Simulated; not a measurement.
**Preparing Al2O3 (R-3c) as a host crystal**

Aim: the runs on the perfect crystal Al2O3 (R-3c) that a defect calculation needs first.

Method: plane-wave PAW DFT, PBEsol; relaxation of the defect-free supercell from its symmetric sites; PAW set soft_1, in the first sound run; inputs show where later runs differ.

## 1. The structure

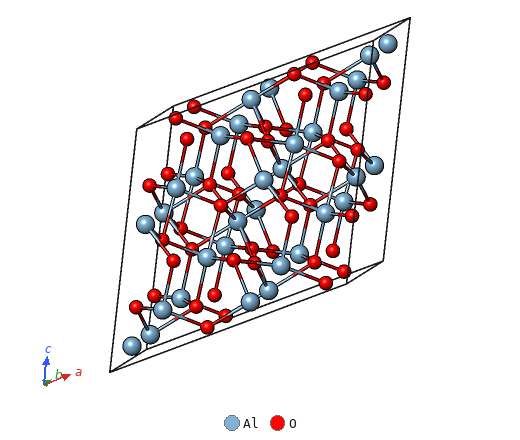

Start, viewed slightly off an axis; aluminium light blue, oxygen red. Bonds to atoms that aren't drawn are left out.

The cell holds 80 atoms: 32 Al and 48 O. Its edges and angles: a = 10.278 Å, b = 10.278 Å, c = 10.278 Å, α = 55.3°, β = 55.3°, γ = 55.3°.

## 2. Defect free supercell relaxed from its symmetric sites

This cell, the one that will hold the defects, is built from the relaxed host. Its coarser k-points can move the atoms a little, so it is relaxed from the symmetric sites, as the reference for the test of stability.

Input file pristine.symmetric/input.yaml:

```yaml
crystal:
  lattice:
    - [4.7733053271, 2.7558691155, 8.6752450701]
    - [-4.7733053271, 2.7558691155, 8.6752450701]
    - [0.0, -5.5117382311, 8.6752450701]
  atoms:
    - { symbol: Al, position: [0.3239765989, 0.3239765989, 0.3239765989] }
    - { symbol: Al, position: [0.4260234011, 0.4260234011, 0.4260234011] }
    - { symbol: Al, position: [0.0739765989, 0.0739765989, 0.0739765989] }
    - { symbol: Al, position: [0.1760234011, 0.1760234011, 0.1760234011] }
    - { symbol: O, position: [0.2220841528, 0.0279158472, 0.375] }
    - { symbol: O, position: [0.4720841528, 0.125, 0.2779158472] }
    - { symbol: O, position: [0.0279158472, 0.375, 0.2220841528] }
    - { symbol: O, position: [0.375, 0.2220841528, 0.0279158472] }
    - { symbol: O, position: [0.125, 0.2779158472, 0.4720841528] }
    - { symbol: O, position: [0.2779158472, 0.4720841528, 0.125] }
    - { symbol: Al, position: [0.3239765989, 0.3239765989, 0.8239765989] }
    - { symbol: Al, position: [0.4260234011, 0.4260234011, 0.9260234011] }
    - { symbol: Al, position: [0.0739765989, 0.0739765989, 0.5739765989] }
    - { symbol: Al, position: [0.1760234011, 0.1760234011, 0.6760234011] }
    - { symbol: O, position: [0.2220841528, 0.0279158472, 0.875] }
    - { symbol: O, position: [0.4720841528, 0.125, 0.7779158473] }
    - { symbol: O, position: [0.0279158472, 0.375, 0.7220841528] }
    - { symbol: O, position: [0.375, 0.2220841528, 0.5279158472] }
    - { symbol: O, position: [0.125, 0.2779158472, 0.9720841528] }
    - { symbol: O, position: [0.2779158472, 0.4720841528, 0.625] }
    - { symbol: Al, position: [0.3239765989, 0.8239765989, 0.3239765989] }
    - { symbol: Al, position: [0.4260234011, 0.9260234011, 0.4260234011] }
    - { symbol: Al, position: [0.0739765989, 0.5739765989, 0.0739765989] }
    - { symbol: Al, position: [0.1760234011, 0.6760234011, 0.1760234011] }
    - { symbol: O, position: [0.2220841528, 0.5279158472, 0.375] }
    - { symbol: O, position: [0.4720841528, 0.625, 0.2779158472] }
    - { symbol: O, position: [0.0279158472, 0.875, 0.2220841528] }
    - { symbol: O, position: [0.375, 0.7220841528, 0.0279158472] }
    - { symbol: O, position: [0.125, 0.7779158473, 0.4720841528] }
    - { symbol: O, position: [0.2779158472, 0.9720841528, 0.125] }
    - { symbol: Al, position: [0.3239765989, 0.8239765989, 0.8239765989] }
    - { symbol: Al, position: [0.4260234011, 0.9260234011, 0.9260234011] }
    - { symbol: Al, position: [0.0739765989, 0.5739765989, 0.5739765989] }
    - { symbol: Al, position: [0.1760234011, 0.6760234011, 0.6760234011] }
    - { symbol: O, position: [0.2220841528, 0.5279158472, 0.875] }
    - { symbol: O, position: [0.4720841528, 0.625, 0.7779158473] }
    - { symbol: O, position: [0.0279158472, 0.875, 0.7220841528] }
    - { symbol: O, position: [0.375, 0.7220841528, 0.5279158472] }
    - { symbol: O, position: [0.125, 0.7779158473, 0.9720841528] }
    - { symbol: O, position: [0.2779158472, 0.9720841528, 0.625] }
    - { symbol: Al, position: [0.8239765989, 0.3239765989, 0.3239765989] }
    - { symbol: Al, position: [0.9260234011, 0.4260234011, 0.4260234011] }
    - { symbol: Al, position: [0.5739765989, 0.0739765989, 0.0739765989] }
    - { symbol: Al, position: [0.6760234011, 0.1760234011, 0.1760234011] }
    - { symbol: O, position: [0.7220841528, 0.0279158472, 0.375] }
    - { symbol: O, position: [0.9720841528, 0.125, 0.2779158472] }
    - { symbol: O, position: [0.5279158472, 0.375, 0.2220841528] }
    - { symbol: O, position: [0.875, 0.2220841528, 0.0279158472] }
    - { symbol: O, position: [0.625, 0.2779158472, 0.4720841528] }
    - { symbol: O, position: [0.7779158473, 0.4720841528, 0.125] }
    - { symbol: Al, position: [0.8239765989, 0.3239765989, 0.8239765989] }
    - { symbol: Al, position: [0.9260234011, 0.4260234011, 0.9260234011] }
    - { symbol: Al, position: [0.5739765989, 0.0739765989, 0.5739765989] }
    - { symbol: Al, position: [0.6760234011, 0.1760234011, 0.6760234011] }
    - { symbol: O, position: [0.7220841528, 0.0279158472, 0.875] }
    - { symbol: O, position: [0.9720841528, 0.125, 0.7779158473] }
    - { symbol: O, position: [0.5279158472, 0.375, 0.7220841528] }
    - { symbol: O, position: [0.875, 0.2220841528, 0.5279158472] }
    - { symbol: O, position: [0.625, 0.2779158472, 0.9720841528] }
    - { symbol: O, position: [0.7779158473, 0.4720841528, 0.625] }
    - { symbol: Al, position: [0.8239765989, 0.8239765989, 0.3239765989] }
    - { symbol: Al, position: [0.9260234011, 0.9260234011, 0.4260234011] }
    - { symbol: Al, position: [0.5739765989, 0.5739765989, 0.0739765989] }
    - { symbol: Al, position: [0.6760234011, 0.6760234011, 0.1760234011] }
    - { symbol: O, position: [0.7220841528, 0.5279158472, 0.375] }
    - { symbol: O, position: [0.9720841528, 0.625, 0.2779158472] }
    - { symbol: O, position: [0.5279158472, 0.875, 0.2220841528] }
    - { symbol: O, position: [0.875, 0.7220841528, 0.0279158472] }
    - { symbol: O, position: [0.625, 0.7779158473, 0.4720841528] }
    - { symbol: O, position: [0.7779158473, 0.9720841528, 0.125] }
    - { symbol: Al, position: [0.8239765989, 0.8239765989, 0.8239765989] }
    - { symbol: Al, position: [0.9260234011, 0.9260234011, 0.9260234011] }
    - { symbol: Al, position: [0.5739765989, 0.5739765989, 0.5739765989] }
    - { symbol: Al, position: [0.6760234011, 0.6760234011, 0.6760234011] }
    - { symbol: O, position: [0.7220841528, 0.5279158472, 0.875] }
    - { symbol: O, position: [0.9720841528, 0.625, 0.7779158473] }
    - { symbol: O, position: [0.5279158472, 0.875, 0.7220841528] }
    - { symbol: O, position: [0.875, 0.7220841528, 0.5279158472] }
    - { symbol: O, position: [0.625, 0.7779158473, 0.9720841528] }
    - { symbol: O, position: [0.7779158473, 0.9720841528, 0.625] }
basis:
  ecutwfc: 420
  xc_grid: 2
hamiltonian:
  xc: pbesol
  pseudopotentials: { kind: paw, paw: { folder: soft_1 }, xc_functional: pbe }
kpoints:
  mp_grid: { grid: [1, 1, 1], shift: [0.25, 0.25, 0.25] }
scf:
  occupations: { method: fermi_dirac, width: 0.01 }
  max_iter: 80
output:
  forces: true
relax:
  f_tol: 0.01
  max_steps: 60
  escape_saddle: false
checkpoint:
  write: "../pristine.symmetric.run"
  compress: false
  write_wavefunctions: false
  write_every: 100000
```

Command:

```bash
> dft run input.yaml --threads 4 --pin off --max-ram 7536MiB --backend cpu --events-out ev --progress --plain --runs-dir out
```

Numbers of over 12 decimals in the logs are rounded to 6 here.

Output:

```text
[... repeated set-up lines and file paths are left out, and long positions are rounded to six places ...]
Engine: dft, aarch64-unknown-linux-gnu
Pseudopotentials: kind: paw
Pseudopotential: Al, paw, valence charge 3, recommended cutoff 420 eV (normal), soft_1/Al.paw
Pseudopotential: O, paw, valence charge 6, recommended cutoff 420 eV (normal), soft_1/O.paw
Functional definition: PBEsol
  exchange = pbesol_x
  correlation = pbesol_c
Crystal: 80 atoms, lattice volume = 684.717 Å³
Basis set: ecut = 420 eV, 13355 PW (Γ), exchange–correlation on 144×144×144 points (8 copies of the dense FFT grid, shifted against one another)
Bands: 272, of which v1, the nominal top of the filled ones, is band 192 counted from 1 (191 counted from 0)
Symmetry: 96 space group operations
Space group: R-3c (ITA 167), of the structure as read, at distance tolerance 8.8e-5 Å
k-points: 1
Non-local potential: Al, projectors of the file, l = 0: 2, l = 1: 2, l = 2: 1
Non-local potential: O, projectors of the file, l = 0: 2, l = 1: 2, l = 2: 1
PAW form: soft (Blöchl's): semilocal exchange-correlation on the pseudo side does not see the compensation charge
PAW frozen core: Al, regenerated for the run's functional, and the local potential with it (the file was generated under x = pbe(κ = 0.804, μ = 0.219515), c = pbe(β = 0.066725))
PAW frozen core: O, regenerated for the run's functional, and the local potential with it (the file was generated under x = pbe(κ = 0.804, μ = 0.219515), c = pbe(β = 0.066725))
PAW one-centre angular grid: Al, 110 points (default); XC on 64 Gauss nodes
PAW one-centre angular grid: O, 110 points (default); XC on 64 Gauss nodes
Initial density: superposition of atomic densities (chi_scale 0.1, normalization cell, long waves kept (reshape's long-wave potential 0.00 eV rms))
Initial wavefunctions: pseudopotential atomic-orbital guess
Functional: x = pbesol(κ = 0.804, μ = 0.123457), c = pbesol(β = 0.046)
SCF iter   1: F=—  HF=-43856.742972 eV  |F-HF|=—  |Δ(HF+E_count)|=         —  Δρ=1.18e-1  dr2=9.07e1  ethr=3.10e-3  ⟨swp⟩=6.0  Hψ=1143  notcnv=0  defer=37
preconditioner: auto → Resta (q_TF=auto, 2.478 Å⁻¹)  ε∞=3.3  [insulator: Δε(μ)=7.317 eV  Ē_g=18.249 eV  σ=0.010 eV  W_gap=1.00  n_scr=174 (ndim 8)  ℏωp=27.8 eV  f_vac=0.000  D(μ)=0.00/eV (n_scr^D=0)  ε∞_Penn≈3.3]
SCF iter   2: F=—  HF=-43832.360194 eV  |F-HF|=—  |Δ(HF+E_count)|=    2.44e1  Δρ=4.15e-2  dr2=5.89e0  ethr=3.10e-3  ⟨swp⟩=3.0  Hψ=509  notcnv=0  defer=76
SCF iter   3: F=—  HF=-43831.116127 eV  |F-HF|=—  |Δ(HF+E_count)|=    1.24e0  Δρ=2.06e-2  dr2=1.65e0  ethr=1.53e-3  ⟨swp⟩=2.0  Hψ=199  notcnv=0  defer=76
SCF iter   4: F=—  HF=-43830.843511 eV  |F-HF|=—  |Δ(HF+E_count)|=   2.73e-1  Δρ=1.36e-3  dr2=6.89e-3  ethr=4.29e-4  ⟨swp⟩=3.0  Hψ=388  notcnv=0  defer=76
SCF iter   5: F=—  HF=-43830.849449 eV  |F-HF|=—  |Δ(HF+E_count)|=   5.94e-3  Δρ=1.59e-4  dr2=1.89e-4  ethr=1.79e-6  ⟨swp⟩=2.0  Hψ=343  notcnv=0  defer=76
SCF iter   6: F=—  HF=-43830.849880 eV  |F-HF|=—  |Δ(HF+E_count)|=   4.31e-4  Δρ=4.04e-5  dr2=1.21e-5  ethr=4.93e-8  ⟨swp⟩=2.0  Hψ=446  notcnv=0  defer=76
SCF iter   7: F=-43830.849887 eV  HF=-43830.849887 eV  |F-HF|=2.91e-8  |Δ(HF+E_count)|=   7.10e-6  Δρ=4.38e-6  dr2=8.50e-8  ethr=6.51e-10  ⟨swp⟩=4.0  Hψ=799  notcnv=0
SCF 1 converged in 7 iterations: F = -43830.849887 eV  dr2 = 8.50e-8
  greatest PAW one-centre occupation: 0.856 electrons in one spin orbital (limit 2), on the O atom at site 79 (counted from 0), in its partial waves of l = 0
relax step   1: F+E_penalty+E_count = -43830.84988718 eV  Δ(F+E_penalty+E_count) = +0.000e0 eV  max|allowed force component| = 9.305e-3 eV/Å  Δτ_max = 0.0000 Å  (7 SCF iters, dr2 threshold 2.50e-6 eV, accepted)
Initial density: handed on by an earlier stage of this run
Initial wavefunctions: those handed on with the density
iter 1 solved again at ethr=2.22e-11 eV; its pass at ethr=3.10e-3 eV (dr2=8.51e-8 eV) is discarded
SCF iter   1: F=—  HF=-43830.849885 eV  |F-HF|=—  |Δ(HF+E_count)|=         —  Δρ=4.39e-6  dr2=8.50e-8  ethr=2.22e-11  ⟨swp⟩=3.0  Hψ=720  notcnv=0  defer=73
SCF iter   2: F=-43830.849887 eV  HF=-43830.849887 eV  |F-HF|=1.24e-8  |Δ(HF+E_count)|=   2.57e-6  Δρ=2.56e-6  dr2=3.41e-8  ethr=2.21e-11  ⟨swp⟩=3.0  Hψ=532  notcnv=0
SCF 2 converged in 2 iterations: F = -43830.849887 eV  dr2 = 3.41e-8
relax step   2: F+E_penalty+E_count = -43830.84988719 eV  Δ(F+E_penalty+E_count) = -3.885e-9 eV  max|allowed force component| = 9.305e-3 eV/Å  Δτ_max = 0.0000 Å  (2 SCF iters, accepted)
SCF converged after 2 iterations
Free energy (F): -43830.849887 eV
Harris-Foulkes:  -43830.849887 eV  (|F-HF|=1.24e-8)
Internal energy: -43830.849887 eV  (E = F + TS)
E sigma→0 (E₀):  -43830.849887 eV
Fermi energy:    10.655657 eV
--- Per-component energies (eV) ---
  E_band       = 453.125841
  E_kinetic    = 9091.592788
  E_local      = -15695.948507  (includes V_loc(G=0)·N_el)
  E_nonlocal   = 2826.853228
  E_hartree    = 5935.229461
  E_xc         = -4679.576043
  E_vxc        = -5413.929288  (∫ρ·V_xc dr)
  E_paw        = -22179.058054  (= ΣΔE_a)
  E_vpaw       = -2225.936607  (= ΣTr[D̂ρ^β])
  E_aug_tail   = 0.038088  (compensation charges beyond the density's cutoff)
  E_ewald      = -19132.287117
  E_core_change = 2.306270  (= ΣΔE_core)
  E_smearing   = -0.000000  (= −TS)
  E_closure    = -0.000000  (closes the sum)
  Σ components = -43830.849887   (vs F -43830.849887, Δ=0.00e0)
--- Forces (eV/Å), atoms counted from 1 ---
  atom   1  Al     0.00000000     0.00000000    -0.00407119
  atom   2  Al     0.00000000    -0.00000000     0.00407119
  atom   3  Al    -0.00000000     0.00000000    -0.00407119
  atom   4  Al    -0.00000000    -0.00000000     0.00407119
  atom   5  O     -0.00930546    -0.00000000    -0.00000000
  atom   6  O     -0.00465273    -0.00805876    -0.00000000
  atom   7  O      0.00465273     0.00805876     0.00000000
  atom   8  O      0.00465273    -0.00805876    -0.00000000
  atom   9  O     -0.00465273     0.00805876     0.00000000
  atom  10  O      0.00930546     0.00000000     0.00000000
  atom  11  Al     0.00000000     0.00000000    -0.00407119
  atom  12  Al     0.00000000    -0.00000000     0.00407119
  atom  13  Al    -0.00000000     0.00000000    -0.00407119
  atom  14  Al    -0.00000000    -0.00000000     0.00407119
  atom  15  O     -0.00930546    -0.00000000    -0.00000000
  atom  16  O     -0.00465273    -0.00805876    -0.00000000
  atom  17  O      0.00465273     0.00805876     0.00000000
  atom  18  O      0.00465273    -0.00805876    -0.00000000
  atom  19  O     -0.00465273     0.00805876     0.00000000
  atom  20  O      0.00930546     0.00000000     0.00000000
  atom  21  Al     0.00000000     0.00000000    -0.00407119
  atom  22  Al     0.00000000    -0.00000000     0.00407119
  atom  23  Al    -0.00000000     0.00000000    -0.00407119
  atom  24  Al    -0.00000000    -0.00000000     0.00407119
  atom  25  O     -0.00930546    -0.00000000    -0.00000000
  atom  26  O     -0.00465273    -0.00805876    -0.00000000
  atom  27  O      0.00465273     0.00805876     0.00000000
  atom  28  O      0.00465273    -0.00805876    -0.00000000
  atom  29  O     -0.00465273     0.00805876     0.00000000
  atom  30  O      0.00930546     0.00000000     0.00000000
  atom  31  Al     0.00000000     0.00000000    -0.00407119
  atom  32  Al     0.00000000    -0.00000000     0.00407119
  atom  33  Al    -0.00000000     0.00000000    -0.00407119
  atom  34  Al    -0.00000000    -0.00000000     0.00407119
  atom  35  O     -0.00930546    -0.00000000    -0.00000000
  atom  36  O     -0.00465273    -0.00805876    -0.00000000
  atom  37  O      0.00465273     0.00805876     0.00000000
  atom  38  O      0.00465273    -0.00805876    -0.00000000
  atom  39  O     -0.00465273     0.00805876     0.00000000
  atom  40  O      0.00930546     0.00000000     0.00000000
[...]
atom  69  O     -0.00465273     0.00805876     0.00000000
  atom  70  O      0.00930546     0.00000000     0.00000000
  atom  71  Al     0.00000000     0.00000000    -0.00407119
  atom  72  Al     0.00000000    -0.00000000     0.00407119
  atom  73  Al    -0.00000000     0.00000000    -0.00407119
  atom  74  Al    -0.00000000    -0.00000000     0.00407119
  atom  75  O     -0.00930546    -0.00000000    -0.00000000
  atom  76  O     -0.00465273    -0.00805876    -0.00000000
  atom  77  O      0.00465273     0.00805876     0.00000000
  atom  78  O      0.00465273    -0.00805876    -0.00000000
  atom  79  O     -0.00465273     0.00805876     0.00000000
  atom  80  O      0.00930546     0.00000000     0.00000000
  max |Σ_I F_I| component: 4.86e-17 eV/Å
--- Relaxed structure (2 steps of the walk, 2 accepted, 0 SCFs on fresh bases) ---
  F+E_penalty+E_count = -43830.84988719 eV   max|allowed force component| = 9.305e-3 eV/Å
  atoms:
    - { symbol: Al, position: [0.323977, 0.323977, 0.323977] }
    - { symbol: Al, position: [0.426023, 0.426023, 0.4260234011] }
    - { symbol: Al, position: [0.073977, 0.073977, 0.073977] }
    - { symbol: Al, position: [0.176023, 0.176023, 0.176023] }
    - { symbol: O, position: [0.222084, 0.027916, 0.375] }
    - { symbol: O, position: [0.472084, 0.125000, 0.277916] }
    - { symbol: O, position: [0.027916, 0.375, 0.222084] }
    - { symbol: O, position: [0.375, 0.222084, 0.027916] }
    - { symbol: O, position: [0.125000, 0.277916, 0.472084] }
    - { symbol: O, position: [0.277916, 0.472084, 0.125000] }
    - { symbol: Al, position: [0.323977, 0.323977, 0.8239765989] }
    - { symbol: Al, position: [0.426023, 0.426023, 0.926023] }
    - { symbol: Al, position: [0.0739765989, 0.0739765989, 0.5739765989] }
    - { symbol: Al, position: [0.176023, 0.176023, 0.6760234011] }
    - { symbol: O, position: [0.222084, 0.027916, 0.875000] }
    - { symbol: O, position: [0.472084, 0.125000, 0.777916] }
    - { symbol: O, position: [0.027916, 0.375, 0.722084] }
    - { symbol: O, position: [0.375, 0.222084, 0.527916] }
    - { symbol: O, position: [0.125, 0.277916, 0.972084] }
    - { symbol: O, position: [0.277916, 0.472084, 0.625] }
    - { symbol: Al, position: [0.3239765989, 0.823977, 0.323977] }
    - { symbol: Al, position: [0.426023, 0.9260234011, 0.426023] }
    - { symbol: Al, position: [0.073977, 0.573977, 0.073977] }
    - { symbol: Al, position: [0.176023, 0.6760234011, 0.176023] }
    - { symbol: O, position: [0.222084, 0.527916, 0.375000] }
    - { symbol: O, position: [0.472084, 0.625, 0.277916] }
    - { symbol: O, position: [0.027916, 0.875, 0.222084] }
    - { symbol: O, position: [0.375, 0.722084, 0.027916] }
    - { symbol: O, position: [0.125000, 0.777916, 0.472084] }
    - { symbol: O, position: [0.277916, 0.972084, 0.125] }
    - { symbol: Al, position: [0.323977, 0.8239765989, 0.8239765989] }
    - { symbol: Al, position: [0.426023, 0.926023, 0.9260234011] }
    - { symbol: Al, position: [0.073977, 0.573977, 0.5739765989] }
    - { symbol: Al, position: [0.176023, 0.676023, 0.676023] }
    - { symbol: O, position: [0.222084, 0.527916, 0.875] }
    - { symbol: O, position: [0.472084, 0.625, 0.777916] }
    - { symbol: O, position: [0.027916, 0.875, 0.722084] }
    - { symbol: O, position: [0.375, 0.722084, 0.527916] }
    - { symbol: O, position: [0.125, 0.777916, 0.972084] }
    - { symbol: O, position: [0.277916, 0.972084, 0.625000] }
    - { symbol: Al, position: [0.823977, 0.3239765989, 0.323977] }
    - { symbol: Al, position: [0.9260234011, 0.426023, 0.426023] }
    - { symbol: Al, position: [0.573977, 0.073977, 0.073977] }
    - { symbol: Al, position: [0.6760234011, 0.176023, 0.176023] }
    - { symbol: O, position: [0.722084, 0.027916, 0.375000] }
    - { symbol: O, position: [0.972084, 0.125, 0.277916] }
    - { symbol: O, position: [0.527916, 0.375, 0.222084] }
    - { symbol: O, position: [0.875, 0.222084, 0.027916] }
    - { symbol: O, position: [0.625000, 0.277916, 0.472084] }
    - { symbol: O, position: [0.777916, 0.472084, 0.125000] }
    - { symbol: Al, position: [0.8239765989, 0.323977, 0.8239765989] }
    - { symbol: Al, position: [0.926023, 0.426023, 0.9260234011] }
    - { symbol: Al, position: [0.573977, 0.073977, 0.5739765989] }
    - { symbol: Al, position: [0.676023, 0.176023, 0.676023] }
    - { symbol: O, position: [0.722084, 0.027916, 0.875] }
    - { symbol: O, position: [0.972084, 0.125000, 0.777916] }
    - { symbol: O, position: [0.527916, 0.375000, 0.722084] }
    - { symbol: O, position: [0.875, 0.222084, 0.527916] }
    - { symbol: O, position: [0.625000, 0.277916, 0.972084] }
    - { symbol: O, position: [0.777916, 0.472084, 0.625000] }
    - { symbol: Al, position: [0.823977, 0.823977, 0.323977] }
    - { symbol: Al, position: [0.9260234011, 0.9260234011, 0.426023] }
    - { symbol: Al, position: [0.5739765989, 0.5739765989, 0.073977] }
    - { symbol: Al, position: [0.6760234011, 0.6760234011, 0.176023] }
    - { symbol: O, position: [0.722084, 0.527916, 0.375000] }
    - { symbol: O, position: [0.972084, 0.625, 0.277916] }
    - { symbol: O, position: [0.527916, 0.875, 0.222084] }
    - { symbol: O, position: [0.875, 0.722084, 0.027916] }
    - { symbol: O, position: [0.625000, 0.777916, 0.472084] }
    - { symbol: O, position: [0.777916, 0.972084, 0.125000] }
    - { symbol: Al, position: [0.8239765989, 0.8239765989, 0.8239765989] }
    - { symbol: Al, position: [0.926023, 0.926023, 0.9260234011] }
    - { symbol: Al, position: [0.573977, 0.573977, 0.5739765989] }
    - { symbol: Al, position: [0.676023, 0.676023, 0.676023] }
    - { symbol: O, position: [0.722084, 0.527916, 0.875] }
    - { symbol: O, position: [0.972084, 0.625000, 0.777916] }
    - { symbol: O, position: [0.527916, 0.875, 0.722084] }
    - { symbol: O, position: [0.875, 0.722084, 0.527916] }
    - { symbol: O, position: [0.625000, 0.777916, 0.972084] }
    - { symbol: O, position: [0.777916, 0.972084, 0.625] }
```

It took 8.8 s on 4 threads of Arm Neoverse V1, shared host; peak memory 1.3 GiB.

Hardly anything moved in the relaxation; the energy changed by under 0.2 meV an atom.

(Continued in part 2 of 2.)

[Logs are printed without paths, hosts, clocks, repeated set-up lines and the standing remarks that a program may print on its own settings, such as how far it seeks lower states.]

[Hosts, paths, dates, database ids (printed as entryN), source tags and the programs' standing remarks are cut or masked in the printed files.]

[Runs of the host that timed out are not shown.]

[For some hosts the program warned that the k-mesh of the response run may be too coarse for force constants and the static dielectric constant; such warnings are not always shown.]
